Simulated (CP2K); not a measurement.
# PM6 run of S2O (Disulfur monoxide)

Aim: the energy change on altering one bond length of S2O (Disulfur monoxide) at PM6, from 2 runs. 

The calculation is run with CP2K 2026.2.

7 further runs of the same task are left out: 6 that didn't finish, 1 set aside as unsound or not needed.

**Experimental background.**

From NIST CCCBDB, for the gas: dipole moment 1.47 D.

How close the calculation comes is told below.

## Step 1: The molecule

S2O has 3 atoms, charge 0, and is taken as a singlet. SMILES: `O=S=S`. Geometry: relaxed at PBE0-D4/def2-TZVP.

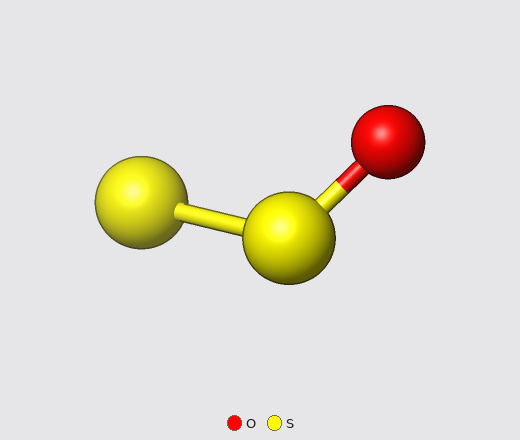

The structure, seen from a chosen angle (oxygen red, sulfur yellow).

## Step 2: The energy at PM6

molecule.pdb reads:

```
HETATM    1 O    MOL A   1       0.452   1.204   0.493  1.00  0.00           O
HETATM    2 S    MOL A   1       0.529  -0.206   0.149  1.00  0.00           S
HETATM    3 S    MOL A   1      -0.981  -0.999  -0.642  1.00  0.00           S
END
```

gas.inp reads:

```
&FORCE_EVAL
  METHOD QUICKSTEP
  &DFT
    CHARGE 0
    MULTIPLICITY 1
    &QS
      METHOD PM6
      EPS_DEFAULT 1.0E-10
      &SE
        &COULOMB
          CUTOFF [angstrom] 50
          RC_RANGE [angstrom] 0
        &END COULOMB
        &EXCHANGE
          CUTOFF [angstrom] 50
          RC_RANGE [angstrom] 0
        &END EXCHANGE
      &END SE
    &END QS
    &POISSON
      PERIODIC NONE
      POISSON_SOLVER ANALYTIC
    &END POISSON
    ! self-consistent field
    &SCF
      SCF_GUESS ATOMIC
      EPS_SCF 1.0E-06
      MAX_SCF 80
      &DIAGONALIZATION
        ALGORITHM STANDARD
      &END DIAGONALIZATION
      &MIXING
        METHOD DIRECT_P_MIXING
        ALPHA 0.4
      &END MIXING
    &END SCF
    &PRINT
      &MOMENTS
        PERIODIC F
        REFERENCE COM
        MAX_MOMENT 1
      &END MOMENTS
      &MO ON
        ENERGIES T
        OCCUPATION_NUMBERS T
        NDIGITS 6
        &EACH
          QS_SCF 0
        &END EACH
        ADD_LAST NUMERIC
      &END MO
      &HIRSHFELD OFF
      &END HIRSHFELD
    &END PRINT
  &END DFT
  ! structure
  &SUBSYS
    ! vacuum box
    &CELL
      ABC [angstrom] 11.5 12.2 11.1
      PERIODIC NONE
    &END CELL
    &TOPOLOGY
      COORD_FILE_NAME molecule.pdb
      COORD_FILE_FORMAT PDB
      CONN_FILE_FORMAT OFF
      &CENTER_COORDINATES
      &END CENTER_COORDINATES
    &END TOPOLOGY
  &END SUBSYS
&END FORCE_EVAL

&GLOBAL
  PROJECT gas
  RUN_TYPE ENERGY
  PRINT_LEVEL MEDIUM
&END GLOBAL
```

Command:

```sh
$ OMP_NUM_THREADS=1 cp2k.psmp -i gas.inp > gas.out 2>&1
```

What it wrote:

```text
CP2K| version string:                                       CP2K version 2026.2
[...]
 GLOBAL| Method name                                                        CP2K
[...]
 GLOBAL| Run type                                                         ENERGY
[...]
                             - Atoms:                                          3
[...]
                             - Spherical basis functions:                     22
[...]
 Number of electrons:                                                         18
[...]
     1 P_Mix/Diag. 0.40E+00    0.0     0.79564108       -21.0293089238 -2.10E+01
[...]
    26 DIIS/Diag.  0.19E-06    0.0     0.00000072       -23.4899182125 -1.85E-12
  *** SCF run converged in    26 steps ***
  Core-core repulsion energy [eV]:                            645.31490133030377
  Core Hamiltonian energy [eV]:                             -1019.94206684932840
  Two-electron integral energy [eV]:                         -529.13203144112231
  Electronic energy [eV]:                                   -1284.50808256988944
  Total energy [eV]:                                         -639.19318123958567
  Atomic reference energy [eV]:                               638.95473206649217
  Heat of formation [kcal/mol]:                                -5.49876899726614
[...]
 SE_DIPOLE| Moment [Debye]         -1.89228749       1.98828245      -0.20107769
 SE_DIPOLE| Derivative [a.u.]       0.00000000       0.00000000       0.00000000
 ENERGY| Total FORCE_EVAL ( QS ) energy [hartree]            -23.489918212504978
[...]
```

It took 0.28 s on 1 thread of Arm Neoverse V1, shared host.

## Step 3: The distorted shape, same level

molecule.pdb reads:

```
HETATM    1 O    MOL A   1       0.413   1.909   0.665  1.00  0.00           O
HETATM    2 S    MOL A   1       0.529  -0.206   0.149  1.00  0.00           S
HETATM    3 S    MOL A   1      -0.981  -0.999  -0.642  1.00  0.00           S
END
```

mol.inp reads:

```
&GLOBAL
 PROJECT mol
 RUN_TYPE ENERGY
 PRINT_LEVEL MEDIUM
&END
&FORCE_EVAL
 METHOD QS
 &DFT
  ! Quickstep
  &QS
   METHOD PM6
   EPS_DEFAULT 1.0E-10
   &SE
    &COULOMB
     CUTOFF [angstrom] 50
     RC_RANGE [angstrom] 0
    &END
    &EXCHANGE
     CUTOFF [angstrom] 50
     RC_RANGE [angstrom] 0
    &END
   &END
  &END
  &POISSON
   PERIODIC NONE
   POISSON_SOLVER ANALYTIC
  &END
  &SCF
   SCF_GUESS ATOMIC
   EPS_SCF 1.0E-06
   MAX_SCF 80
   &DIAGONALIZATION
    ALGORITHM STANDARD
   &END
   &MIXING
    METHOD DIRECT_P_MIXING
    ALPHA 0.4
   &END
  &END
  ! extra output
  &PRINT
   &MOMENTS
    PERIODIC F
    REFERENCE COM
    MAX_MOMENT 1
   &END
   &MO ON
    ENERGIES T
    OCCUPATION_NUMBERS T
    NDIGITS 6
    &EACH
     QS_SCF 0
    &END
    ADD_LAST NUMERIC
   &END
   &HIRSHFELD OFF
   &END
  &END
 &END
 ! structure
 &SUBSYS
  ! vacuum box
  &CELL
   ABC 11.5 12.9 11.3
   PERIODIC NONE
  &END
  &TOPOLOGY
   COORD_FILE_NAME molecule.pdb
   COORD_FILE_FORMAT PDB
   CONN_FILE_FORMAT OFF
   &CENTER_COORDINATES
   &END
  &END
 &END
&END
```

Command:

```sh
$ OMP_NUM_THREADS=1 cp2k.psmp -i mol.inp > mol.out 2>&1
```

What it wrote:

```text
CP2K| version string:                                       CP2K version 2026.2
[...]
 GLOBAL| Method name                                                        CP2K
[...]
 GLOBAL| Run type                                                         ENERGY
[...]
                             - Atoms:                                          3
[...]
                             - Spherical basis functions:                     22
[...]
 Number of electrons:                                                         18
[...]
     1 P_Mix/Diag. 0.40E+00    0.0     0.66535481       -21.3685893010 -2.14E+01
[...]
    29 DIIS/Diag.  0.17E-06    0.0     0.00000022       -23.2863717034 -1.31E-12
  *** SCF run converged in    29 steps ***
  Core-core repulsion energy [eV]:                            554.78524799045204
  Core Hamiltonian energy [eV]:                             -1005.70858513661176
  Two-electron integral energy [eV]:                         -365.46212380117203
  Electronic energy [eV]:                                   -1188.43964703719780
  Total energy [eV]:                                         -633.65439904674565
  Atomic reference energy [eV]:                               638.95473206649217
  Heat of formation [kcal/mol]:                               122.22859281100739
[...]
 SE_DIPOLE| Moment [Debye]          0.00345222       4.98643584       1.32307016
 SE_DIPOLE| Derivative [a.u.]       0.00000000       0.00000000       0.00000000
 ENERGY| Total FORCE_EVAL ( QS ) energy [hartree]            -23.286371703366100
[...]
```

Run time: 0.3 s. Hardware: 1 thread of Arm Neoverse V1, shared host.

## Step 4: What came out

Level: PM6.

| quantity | value |
| --- | --- |
| first shape: total energy | -23.48992 Eh |
| first shape: dipole moment | 2.75 D |
| first shape: HOMO energy | -9.58 eV |
| first shape: heat of formation | -5.5 kcal/mol |
| distorted shape: total energy | -23.28637 Eh |
| distorted shape: dipole moment | 5.16 D |
| distorted shape: HOMO energy | -9.27 eV |
| distorted shape: heat of formation | 122.2 kcal/mol |
| energy change with the O1–S2 bond stretched from 1.453 to 2.180 Å | 5.539 eV |

With the O1–S2 bond stretched from 1.453 to 2.180 Å the energy rises by 5.54 eV (534 kJ/mol). The first shape isn't relaxed at this level, so the change isn't measured from a minimum. A restricted reference can't describe the breaking bond well at this length. The measured dipole moment is 1.47 D (NIST CCCBDB); the computed value is 1.28 D (87 %) too high.
